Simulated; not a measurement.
# ZnO2: a test of stability by relaxation, part 2 of 4

The task, for ZnO2: relax the cell and break the symmetry and see whether a relaxation comes back.

DFT r2SCAN, scalar-relativistic, plane waves, PAW. Earlier steps stand in the parts before.

### Step 3. The relaxation

input.yaml: that of step 2 with these lines changed.

```diff
@@ -21,3 +21,3 @@
 kpoints:
-  mp_grid: { grid: [4, 4, 4] }
+  mp_grid: { grid: [6, 6, 6] }
 hamiltonian:
@@ -25,3 +25,3 @@
 scf:
-  occupations: { method: gaussian, width: 0.1 }
+  occupations: { method: gaussian, width: 0.02 }
 output:
@@ -30 +30,10 @@
   eigenvalues: true
+  write_density: true
+  write_potential: true
+  elf: true
+  volumetric_format: npy
+relax:
+  adjacent_minimum: "off"
+  f_tol: 0.005
+  max_steps: 80
+  cell: { stress_tol: 0.05 }
```

The run is started by

```console
$ dft run input.yaml --threads 2 --pin off --max-ram 5120MiB --backend cpu --events-out ev --progress --plain --runs-dir out
```

Standard output:

```text
Warning: RAYON_NUM_THREADS=2 ignored (pool sized by the plan → 2); use --threads N
Engine: dft, x86_64-unknown-linux-gnu
Pseudopotentials: kind: paw
Pseudopotential: Zn, paw, valence charge 12, recommended cutoff 500 eV (meta_gga), Zn.paw
Pseudopotential: O, paw, valence charge 6, recommended cutoff 500 eV (meta_gga), O.paw
Functional definition: r2SCAN
  parameter k0 = 0.174
  parameter k1 = 0.065
  parameter a1 = 4.9479
  exchange = r2scan_x(k0 = k0, k1 = k1, a1 = a1)
  correlation = r2scan_c
Crystal: 12 atoms, lattice volume = 121.827 Å³
Basis set: ecut = 500 eV, 3071 PW (Γ), exchange–correlation on 160×160×160 points (64 copies of the dense FFT grid, shifted against one another)
Bands: 60, of which v1, the nominal top of the filled ones, is band 48 counted from 1 (47 counted from 0)
Symmetry: 24 space group operations
Space group: Pa-3 (ITA 205), of the structure as read, at distance tolerance 5.0e-5 Å
k-points: 24 of 216
Non-local potential: Zn, projectors of the file, l = 0: 2, l = 1: 2, l = 2: 3, l = 3: 1
Non-local potential: O, projectors of the file, l = 0: 2, l = 1: 2, l = 2: 1
PAW form: soft (Blöchl's): semilocal exchange-correlation on the pseudo side does not see the compensation charge
PAW frozen core: Zn, regenerated for the run's functional (the file was generated under x = pbe(κ = 0.804, μ = 0.2195149727645171), c = pbe(β = 0.06672455060314922))
PAW frozen core: O, regenerated for the run's functional (the file was generated under x = pbe(κ = 0.804, μ = 0.2195149727645171), c = pbe(β = 0.06672455060314922))
PAW one-centre angular grid: Zn, 590 points (default); XC on 261 of its mesh's 2673 points in the sphere
PAW one-centre angular grid: O, 302 points (default); XC on 160 Gauss nodes
Initial density: superposition of atomic densities (neutral atoms: chi_scale 0, normalization atom), corrected by the library's trained network
Initial wavefunctions: pseudopotential atomic-orbital guess
Functional: x = r2scan, c = r2scan; τ floored in thin density (d = 2e-4 eV/Å³)
SCF iter   1: F=—  HF=-17840.947285 eV  |F-HF|=—  |Δ(HF+E_count)|=         —  Δρ=2.04e-2  dr2=2.16e-1  dr2_τ=4.22e-1  ethr=1.77e-3  ⟨swp⟩=6.4  Hψ=5312  notcnv=0  defer=7
preconditioner: auto → Resta (q_TF=auto, 2.622 Å⁻¹)  ε∞=6.5  [insulator: Δε(μ)=2.780 eV  Ē_g=14.095 eV  σ=0.020 eV  W_gap=1.00  n_scr=32 (ndim 8)  ℏωp=33.0 eV  f_vac=0.007  D(μ)=0.00/eV (n_scr^D=0)  ε∞_Penn≈6.5]
SCF iter   2: F=—  HF=-17841.043646 eV  |F-HF|=—  |Δ(HF+E_count)|=   9.64e-2  Δρ=5.97e-3  dr2=2.28e-2  dr2_τ=2.05e-3  ethr=2.25e-4  ⟨swp⟩=2.0  Hψ=2714  notcnv=0  defer=147
SCF iter   3: F=—  HF=-17841.038813 eV  |F-HF|=—  |Δ(HF+E_count)|=   4.83e-3  Δρ=4.97e-3  dr2=1.35e-2  dr2_τ=4.12e-4  ethr=2.38e-5  ⟨swp⟩=2.0  Hψ=2314  notcnv=0  defer=147
SCF iter   4: F=—  HF=-17841.036573 eV  |F-HF|=—  |Δ(HF+E_count)|=   2.24e-3  Δρ=5.47e-4  dr2=1.18e-4  dr2_τ=2.10e-5  ethr=1.40e-5  ⟨swp⟩=2.0  Hψ=2021  notcnv=0  defer=147
SCF iter   5: F=—  HF=-17841.036893 eV  |F-HF|=—  |Δ(HF+E_count)|=   3.20e-4  Δρ=1.88e-4  dr2=4.72e-5  dr2_τ=2.29e-6  ethr=1.23e-7  ⟨swp⟩=2.0  Hψ=2356  notcnv=0  defer=147
SCF iter   6: F=—  HF=-17841.036893 eV  |F-HF|=—  |Δ(HF+E_count)|=   2.53e-7  Δρ=1.02e-4  dr2=5.77e-6  dr2_τ=1.47e-6  ethr=4.92e-8  ⟨swp⟩=2.0  Hψ=2427  notcnv=0  defer=147
SCF iter   7: F=—  HF=-17841.036892 eV  |F-HF|=—  |Δ(HF+E_count)|=   1.53e-6  Δρ=1.85e-5  dr2=3.47e-7  dr2_τ=2.69e-8  ethr=6.01e-9  ⟨swp⟩=2.0  Hψ=2431  notcnv=0  defer=147
SCF iter   8: F=-17841.036892 eV  HF=-17841.036892 eV  |F-HF|=7.20e-9  |Δ(HF+E_count)|=   2.36e-7  Δρ=3.41e-6  dr2=7.39e-9  dr2_τ=9.84e-10  ethr=1.04e-10  ⟨swp⟩=14.6  Hψ=10511  notcnv=0
SCF 1 converged in 8 iterations: F = -17841.036892 eV  dr2 = 7.39e-9
relax step   1: F+E_penalty+E_count = -17841.03689193 eV  Δ(F+E_penalty+E_count) = +0.000e0 eV  max|allowed force component| = 1.178e-1 eV/Å  Δτ_max = 0.0000 Å  P = -7.875 GPa  Ω = 121.827 Å³  (8 SCF iters, dr2 threshold 1.00e-7 eV, accepted)
Crystal: 12 atoms, lattice volume = 118.042 Å³
Basis set: ecut = 500 eV, 2945 PW (Γ), exchange–correlation on 160×160×160 points (64 copies of the dense FFT grid, shifted against one another)
Initial density: handed on by an earlier stage of this run
Initial wavefunctions: those handed on with the density
iter 1 solved again at ethr=2.98e-5 eV; its pass at ethr=3.10e-3 eV (dr2=2.86e-2 eV) is discarded
SCF iter   1: F=—  HF=-17841.132049 eV  |F-HF|=—  |Δ(HF+E_count)|=         —  Δρ=5.26e-3  dr2=2.83e-2  dr2_τ=4.34e-2  ethr=2.98e-5  ⟨swp⟩=2.8  Hψ=5589  notcnv=0
preconditioner: auto → Resta (q_TF=auto, 2.636 Å⁻¹)  ε∞=6.5  [insulator: Δε(μ)=2.846 eV  Ē_g=14.267 eV  σ=0.020 eV  W_gap=1.00  n_scr=32 (ndim 8)  ℏωp=33.5 eV  f_vac=0.002  D(μ)=0.00/eV (n_scr^D=0)  ε∞_Penn≈6.5]
SCF iter   2: F=—  HF=-17841.172325 eV  |F-HF|=—  |Δ(HF+E_count)|=   4.03e-2  Δρ=2.56e-3  dr2=5.09e-3  dr2_τ=3.94e-4  ethr=2.95e-5  ⟨swp⟩=3.2  Hψ=2850  notcnv=0
SCF iter   3: F=—  HF=-17841.171084 eV  |F-HF|=—  |Δ(HF+E_count)|=   1.24e-3  Δρ=1.32e-3  dr2=2.00e-3  dr2_τ=4.37e-5  ethr=5.30e-6  ⟨swp⟩=2.0  Hψ=2425  notcnv=0
SCF iter   4: F=—  HF=-17841.170820 eV  |F-HF|=—  |Δ(HF+E_count)|=   2.64e-4  Δρ=4.92e-4  dr2=1.48e-4  dr2_τ=1.18e-5  ethr=2.08e-6  ⟨swp⟩=2.1  Hψ=2352  notcnv=0
SCF iter   5: F=—  HF=-17841.170862 eV  |F-HF|=—  |Δ(HF+E_count)|=   4.20e-5  Δρ=1.69e-4  dr2=2.67e-5  dr2_τ=3.92e-6  ethr=1.55e-7  ⟨swp⟩=2.0  Hψ=2500  notcnv=0
SCF iter   6: F=—  HF=-17841.170856 eV  |F-HF|=—  |Δ(HF+E_count)|=   5.63e-6  Δρ=5.53e-5  dr2=2.71e-6  dr2_τ=1.27e-7  ethr=2.78e-8  ⟨swp⟩=2.0  Hψ=2391  notcnv=0
SCF iter   7: F=-17841.170856 eV  HF=-17841.170856 eV  |F-HF|=4.82e-8  |Δ(HF+E_count)|=   2.33e-7  Δρ=8.03e-6  dr2=4.23e-8  dr2_τ=2.89e-9  ethr=1.25e-9  ⟨swp⟩=10.2  Hψ=10807  notcnv=0
SCF 2 converged in 7 iterations: F = -17841.170856 eV  dr2 = 4.23e-8
relax step   2: F+E_penalty+E_count = -17841.17085617 eV  Δ(F+E_penalty+E_count) = -1.340e-1 eV  max|allowed force component| = 7.067e-2 eV/Å  Δτ_max = 0.0028 Å  P = -3.367 GPa  Ω = 118.042 Å³  energy of the carried Pulay correction = +3.247e-3 eV  (7 SCF iters, dr2 threshold 1.20e-6 eV, accepted)
Crystal: 12 atoms, lattice volume = 115.436 Å³
iter 1 solved again at ethr=1.49e-5 eV; its pass at ethr=3.10e-3 eV (dr2=1.43e-2 eV) is discarded
SCF iter   1: F=—  HF=-17841.177493 eV  |F-HF|=—  |Δ(HF+E_count)|=         —  Δρ=3.68e-3  dr2=1.41e-2  dr2_τ=2.22e-2  ethr=1.49e-5  ⟨swp⟩=2.3  Hψ=5849  notcnv=0
preconditioner: auto → Resta (q_TF=auto, 2.646 Å⁻¹)  ε∞=6.5  [insulator: Δε(μ)=2.914 eV  Ē_g=14.443 eV  σ=0.020 eV  W_gap=1.00  n_scr=32 (ndim 8)  ℏωp=33.9 eV  f_vac=0.002  D(μ)=0.00/eV (n_scr^D=0)  ε∞_Penn≈6.5]
SCF iter   2: F=—  HF=-17841.198908 eV  |F-HF|=—  |Δ(HF+E_count)|=   2.14e-2  Δρ=1.82e-3  dr2=2.68e-3  dr2_τ=1.89e-4  ethr=1.47e-5  ⟨swp⟩=2.4  Hψ=2759  notcnv=0
SCF iter   3: F=—  HF=-17841.198241 eV  |F-HF|=—  |Δ(HF+E_count)|=   6.67e-4  Δρ=9.26e-4  dr2=1.02e-3  dr2_τ=2.46e-5  ethr=2.80e-6  ⟨swp⟩=2.1  Hψ=2359  notcnv=0
SCF iter   4: F=—  HF=-17841.198096 eV  |F-HF|=—  |Δ(HF+E_count)|=   1.45e-4  Δρ=3.48e-4  dr2=7.51e-5  dr2_τ=5.24e-6  ethr=1.07e-6  ⟨swp⟩=2.5  Hψ=2655  notcnv=0
SCF iter   5: F=—  HF=-17841.198121 eV  |F-HF|=—  |Δ(HF+E_count)|=   2.51e-5  Δρ=1.42e-4  dr2=1.68e-5  dr2_τ=2.81e-6  ethr=7.82e-8  ⟨swp⟩=2.0  Hψ=2525  notcnv=0
SCF iter   6: F=—  HF=-17841.198117 eV  |F-HF|=—  |Δ(HF+E_count)|=   4.44e-6  Δρ=4.60e-5  dr2=1.81e-6  dr2_τ=8.23e-8  ethr=1.75e-8  ⟨swp⟩=2.0  Hψ=2392  notcnv=0
SCF iter   7: F=-17841.198116 eV  HF=-17841.198116 eV  |F-HF|=2.73e-8  |Δ(HF+E_count)|=   2.38e-7  Δρ=6.13e-6  dr2=2.15e-8  dr2_τ=1.87e-9  ethr=1.25e-9  ⟨swp⟩=9.9  Hψ=10541  notcnv=0
SCF 3 converged in 7 iterations: F = -17841.198116 eV  dr2 = 2.15e-8
relax step   3: F+E_penalty+E_count = -17841.19811639 eV  Δ(F+E_penalty+E_count) = -2.726e-2 eV  max|allowed force component| = 1.167e-2 eV/Å  Δτ_max = 0.0009 Å  P = +0.307 GPa  Ω = 115.436 Å³  energy of the carried Pulay correction = +5.543e-3 eV  (7 SCF iters, dr2 threshold 1.20e-6 eV, accepted)
[... 9 lines left out ...]
relax step   4: F+E_penalty+E_count = -17841.19817771 eV  Δ(F+E_penalty+E_count) = -6.132e-5 eV  max|allowed force component| = 4.949e-3 eV/Å  Δτ_max = 0.0009 Å  P = +0.003 GPa  Ω = 115.682 Å³  energy of the carried Pulay correction = +5.325e-3 eV  (5 SCF iters, dr2 threshold 2.35e-7 eV, accepted)
[... 12 lines left out ...]
relax step   5: F+E_penalty+E_count = -17841.19257344 eV  Δ(F+E_penalty+E_count) = +5.604e-3 eV  max|allowed force component| = 5.115e-3 eV/Å  Δτ_max = 0.0000 Å  P = +0.023 GPa  Ω = 115.682 Å³  stress off target by 2.30e-2 GPa  SCF on the basis re-selected at this cell (its energy is not comparable with the rows above)  (7 SCF iters)
[... 9 lines left out ...]
relax step   6: F+E_penalty+E_count = -17841.19258028 eV  Δ(F+E_penalty+E_count) = -6.841e-6 eV  max|allowed force component| = 7.880e-5 eV/Å  Δτ_max = 0.0002 Å  P = +0.009 GPa  Ω = 115.682 Å³  (5 SCF iters, dr2 threshold 1.63e-9 eV, accepted)
iter 1 solved again at ethr=9.52e-8 eV; its pass at ethr=3.10e-3 eV (dr2=9.14e-5 eV) is discarded
SCF iter   1: F=—  HF=-17841.192580 eV  |F-HF|=—  |Δ(HF+E_count)|=         —  Δρ=1.17e-6  dr2=7.58e-10  dr2_τ=8.61e-11  ethr=9.52e-8  ⟨swp⟩=3.1  Hψ=9365  notcnv=0
eigensolver tolerance schedule: the retry pair's looser diagonalisation over-reported the residual by 120592.69 of it (diagonalisation noise at an unbounded share of the residual, at the tolerance the schedule requests for it); recorded, not acted on — ethr = c·dr2/N_el stays at c = 1.0e-1
SCF iter   2: F=—  HF=-17841.192580 eV  |F-HF|=—  |Δ(HF+E_count)|=   7.18e-7  Δρ=6.37e-7  dr2=1.74e-10  dr2_τ=8.94e-11  ethr=1.00e-12  ⟨swp⟩=3.2  Hψ=3720  notcnv=0
SCF iter   3: F=-17841.192580 eV  HF=-17841.192580 eV  |F-HF|=6.55e-11  |Δ(HF+E_count)|=  1.02e-10  Δρ=3.68e-7  dr2=6.39e-11  dr2_τ=7.61e-12  ethr=1.00e-12  ⟨swp⟩=7.0  Hψ=6776  notcnv=0
SCF 7 converged in 3 iterations: F = -17841.192580 eV  dr2 = 6.39e-11
relax step   7: F+E_penalty+E_count = -17841.19258028 eV  Δ(F+E_penalty+E_count) = -1.310e-10 eV  max|allowed force component| = 8.058e-5 eV/Å  Δτ_max = 0.0000 Å  P = +0.009 GPa  Ω = 115.682 Å³  stress off target by 8.65e-3 GPa  SCF on the basis re-selected at this cell (its energy is not comparable with the rows above)  (3 SCF iters)
basis re-selected at this cell: Δ(F+E_penalty+E_count) = -1.310e-10 eV, ΔP = -0.000 GPa vs the last step (what re-selecting the basis moved, of the pressure what is left beyond the Pulay correction that the steps carried, after the strain that the cell walked since its last selection, with what the two solves' SCF thresholds leave and, on support functions, any second-order correction that the steps lacked; it is no measure of the basis error at this ecutwfc). This SCF's stress stands 8.65e-3 GPa from its target on what of the cell is left free (relax.cell.stress_tol is 5.00e-2 GPa) and its largest allowed force component is 8.06e-5 eV/Å (relax.f_tol is 5.00e-3 eV/Å): within both
SCF converged after 3 iterations
Free energy (F): -17841.192580 eV
Harris-Foulkes:  -17841.192580 eV  (|F-HF|=6.55e-11)
Internal energy: -17841.192580 eV  (E = F + TS)
E sigma→0 (E₀):  -17841.192580 eV
Fermi energy:    9.994214 eV
--- Per-component energies (eV) ---
  E_band       = 108.606832
  E_kinetic    = 1919.696722
  E_local      = -8588.028884  (includes V_loc(G=0)·N_el)
  E_nonlocal   = 2887.234370
  E_hartree    = 3424.322230
  E_xc         = -1071.804250
  E_vxc        = -1044.424373  (∫ρ·V_xc dr)
  E_paw        = -8704.390286  (= ΣΔE_a)
  E_vpaw       = -1979.303480  (= ΣTr[D̂ρ^β])
  E_aug_tail   = 0.007660  (compensation charges beyond the density's cutoff)
  E_vtau       = 64.780656  (kinetic-family band-sum trace: ∫τ·v_τ [+ j·A + Jᵃ·Aᵃ] dr)
  E_ewald      = -7707.244140
  E_core_change = -0.986002  (= ΣΔE_core)
  E_smearing   = -0.000000  (= −TS)
  E_closure    = 0.000000  (closes the sum)
  Σ components = -17841.192580   (vs F -17841.192580, Δ=0.00e0)
--- Forces (eV/Å), atoms counted from 1 ---
  atom   1  Zn     0.00000000     0.00000000    -0.00000000
  atom   2  Zn    -0.00000000     0.00000000     0.00000000
  atom   3  Zn     0.00000000     0.00000000     0.00000000
  atom   4  Zn     0.00000000    -0.00000000     0.00000000
  atom   5  O      0.00008058    -0.00008058     0.00008058
  atom   6  O     -0.00008058     0.00008058     0.00008058
  atom   7  O      0.00008058     0.00008058    -0.00008058
  atom   8  O     -0.00008058    -0.00008058    -0.00008058
  atom   9  O      0.00008058     0.00008058     0.00008058
  atom  10  O     -0.00008058    -0.00008058     0.00008058
  atom  11  O      0.00008058    -0.00008058    -0.00008058
  atom  12  O     -0.00008058     0.00008058    -0.00008058
  max |Σ_I F_I| component: 6.36e-18 eV/Å
--- Stress (GPa, compression-positive) ---
        0.008649      -0.000000       0.000000
       -0.000000       0.008649       0.000000
        0.000000       0.000000       0.008649
  P = ⅓ Tr σ = 0.0086 GPa (0.086 kbar)
--- Band table (eV; the first three rows and the last of 24) ---
  k-point 0: bands = ["-15.0922", "-14.3379", "-14.3379", "-14.3379", "-8.4377", "-8.4377", "-8.4377", "-8.0483", "0.7265", "0.7265", "0.7265", "0.9062", "1.6916", "1.6916", "1.6916", "2.3972", "2.3972", "2.3972", "2.4813", "2.4813", "2.5864", "2.5864", "3.1765", "3.1765", "3.1765", "3.2557", "3.2557", "3.2557", "3.3768", "3.3768", "3.3879", "3.3879", "3.3879", "3.4123", "3.6006", "3.6006", "3.6006", "3.7466", "3.7466", "3.7466", "5.3755", "5.3755", "5.3755", "8.2500", "8.2500", "8.2500", "8.5467", "8.5467", "12.2527", "12.4636", "12.4636", "12.4636", "12.6561", "16.4487", "16.4487", "16.4487", "19.6966", "19.6966", "19.6966", "20.7120"]
  k-point 1: bands = ["-15.0416", "-14.3876", "-14.3314", "-14.3314", "-8.4488", "-8.4444", "-8.4287", "-8.0937", "0.6784", "0.6926", "0.7433", "0.7551", "1.5840", "1.6327", "1.7681", "2.0861", "2.3603", "2.3821", "2.4372", "2.5005", "2.5774", "2.6824", "2.9078", "3.0532", "3.2050", "3.2309", "3.2471", "3.3615", "3.3810", "3.3853", "3.3869", "3.4225", "3.4255", "3.4430", "3.6369", "3.6692", "3.8523", "3.9349", "3.9464", "4.2001", "5.3373", "5.5848", "5.5984", "8.1032", "8.1235", "8.2499", "8.2516", "8.5161", "11.6904", "12.3584", "12.4460", "12.6492", "13.2478", "16.2364", "16.3766", "16.4360", "19.6605", "19.6785", "19.6845", "19.7076"]
  k-point 2: bands = ["-14.9032", "-14.5245", "-14.3183", "-14.3182", "-8.4678", "-8.4603", "-8.3930", "-8.2021", "0.5034", "0.5049", "0.6427", "0.7442", "1.4947", "1.6648", "1.7442", "1.9024", "2.2235", "2.3140", "2.3523", "2.5426", "2.5590", "2.8162", "2.8324", "2.8329", "3.2177", "3.2182", "3.2357", "3.3102", "3.3852", "3.3864", "3.4100", "3.4721", "3.5439", "3.5644", "3.6775", "3.7158", "4.0117", "4.0669", "4.4820", "4.9721", "5.3929", "6.2004", "6.2462", "7.4505", "7.6788", "7.7373", "8.2742", "8.4356", "11.4719", "12.0583", "12.4318", "12.5929", "14.1263", "15.6676", "16.2483", "16.3627", "19.0411", "19.5946", "19.6716", "19.7758"]
  k-point 23: bands = ["-14.4581", "-14.4581", "-14.4581", "-14.4581", "-8.5796", "-8.5796", "-8.5796", "-8.5796", "0.5719", "0.5719", "0.5719", "0.5719", "1.5688", "1.5688", "1.5688", "1.5688", "1.5713", "1.5713", "1.5713", "1.5713", "3.2637", "3.2637", "3.2637", "3.2637", "3.3088", "3.3088", "3.3088", "3.3088", "3.3849", "3.3849", "3.3849", "3.3849", "4.4060", "4.4060", "4.4060", "4.4060", "5.8919", "5.8919", "5.8919", "5.8919", "6.2195", "6.2195", "6.2195", "6.2195", "6.3913", "6.3913", "6.3913", "6.3913", "12.7407", "12.7407", "12.7407", "12.7407", "16.0725", "16.0725", "16.0725", "16.0725", "16.4610", "16.4610", "16.4610", "16.4610"]
--- Relaxed structure (5 steps of the walk, 5 accepted, 2 SCFs on fresh bases) ---
  F+E_penalty+E_count = -17841.19258028 eV   max|allowed force component| = 8.058e-5 eV/Å   (the final SCF, on the basis selected at the relaxed cell)
  cell:  # Å, volume = 115.6817 Å³
    - [4.872533622459498, 1.5407439555097883e-33, 0.0]
    - [1.79753461476142e-33, 4.872533622459498, 0.0]
    - [6.419766481290786e-34, 0.0, 4.872533622459498]
  atoms:
    - { symbol: Zn, position: [-2.3465439760095146e-20, 0.5, 0.5] }
    - { symbol: Zn, position: [0.5, 0.5, -1.776994467269297e-20] }
    - { symbol: Zn, position: [0.5, 2.0731602118141835e-20, 0.5] }
    - { symbol: Zn, position: [-2.3465439760094174e-20, 2.0731602118142034e-20, -1.7769944672692985e-20] }
    - { symbol: O, position: [0.41223654082135835, 0.08776345917864163, 0.9122365408213585] }
    - { symbol: O, position: [0.08776345917864163, 0.9122365408213585, 0.41223654082135835] }
    - { symbol: O, position: [0.9122365408213585, 0.41223654082135835, 0.08776345917864163] }
    - { symbol: O, position: [0.5877634591786415, 0.5877634591786415, 0.5877634591786415] }
    - { symbol: O, position: [0.41223654082135835, 0.41223654082135835, 0.41223654082135835] }
    - { symbol: O, position: [0.08776345917864163, 0.5877634591786415, 0.9122365408213585] }
    - { symbol: O, position: [0.9122365408213585, 0.08776345917864163, 0.5877634591786415] }
    - { symbol: O, position: [0.5877634591786415, 0.9122365408213585, 0.08776345917864163] }
```

Run time: 51 s. Hardware: 2 threads of Oxide Virtual Turin-like (Zen 5), shared host; peak memory 0.84 GiB.

Step by step:

```csv
step,E - E(step 1) (eV/cell),largest force component (eV/Å),pressure (GPa),volume (Å³)
1,0.0000,0.1178,-7.87,121.83
2,-0.1340,0.0707,-3.37,118.04
3,-0.1612,0.0117,0.31,115.44
4,-0.1613,0.0049,0.00,115.68
5,-0.1557,0.0051,0.02,115.68
6,-0.1557,0.0001,0.01,115.68
7,-0.1557,0.0001,0.01,115.68
```

Step 1 is the start. Steps 5, 7 each repeat the geometry before them on a plane-wave basis chosen anew, so the energy can jump there without any move.

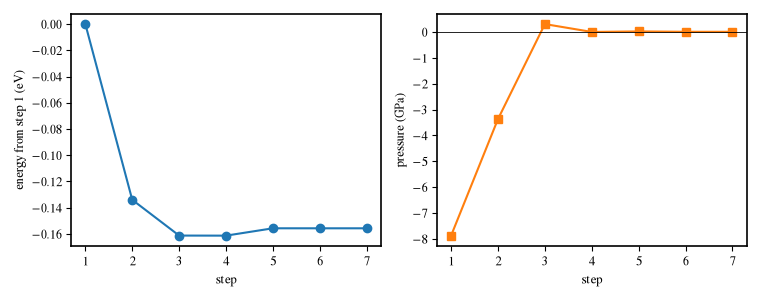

Energy and pressure along the relaxation.

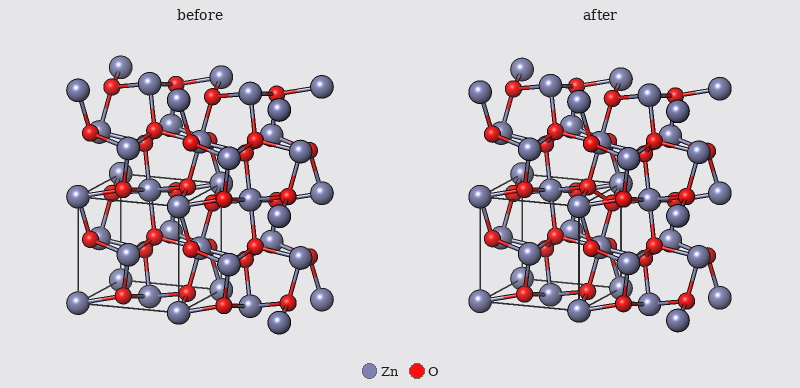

Before and after, at one scale.

|  | before | after | change |
| --- | --- | --- | --- |
| a (Å) | 4.957 | 4.873 | -1.7 % |
| b (Å) | 4.957 | 4.873 | -1.7 % |
| c (Å) | 4.957 | 4.873 | -1.7 % |
| volume (Å³/atom) | 10.15 | 9.64 | -5.0 % |
| shortest distance (Å) | 1.501 | 1.481 | -1.3 % |
| space group (0.01 Å) | Pa-3 | Pa-3 | same |

Forces and stress were held to the start's 24 operations: a distortion of lower symmetry was not tested.

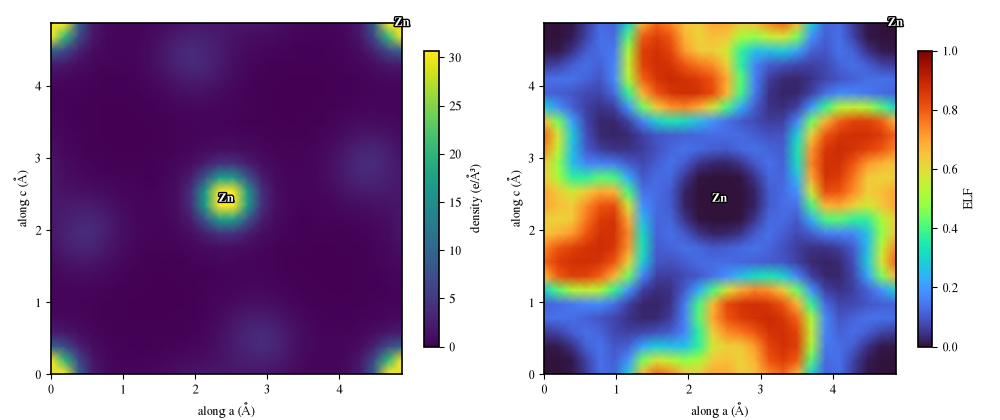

Density (left) and ELF (right) in a lattice plane of the grid's cell (edges 4.87 and 4.87 Å, at 0.000 of the third edge), which holds Zn. Only atoms in the plane are labelled; the density scale stops at 30.72 e/Å³. Both are smooth fields of the valence electrons: close to the nuclei they are not physical.

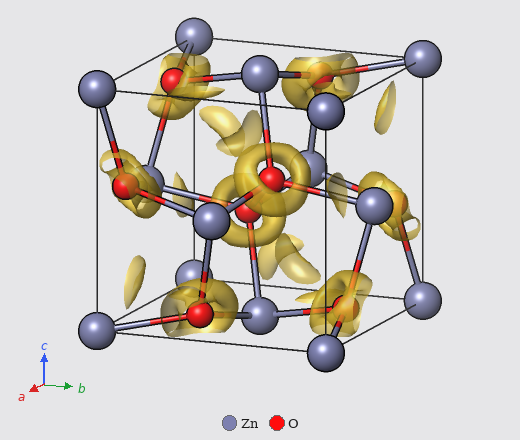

Surface of ELF = 0.83, drawn in one cell.

Maxima of ELF outside the ion cores: 0.89 on the O–Zn line, 0.7 Å from O; 0.89 in the shell around O, 0.6 Å from O; 0.89 beside O, off the lines to its neighbours, 0.6 Å from O.

(Continued in part 3 of 4.)
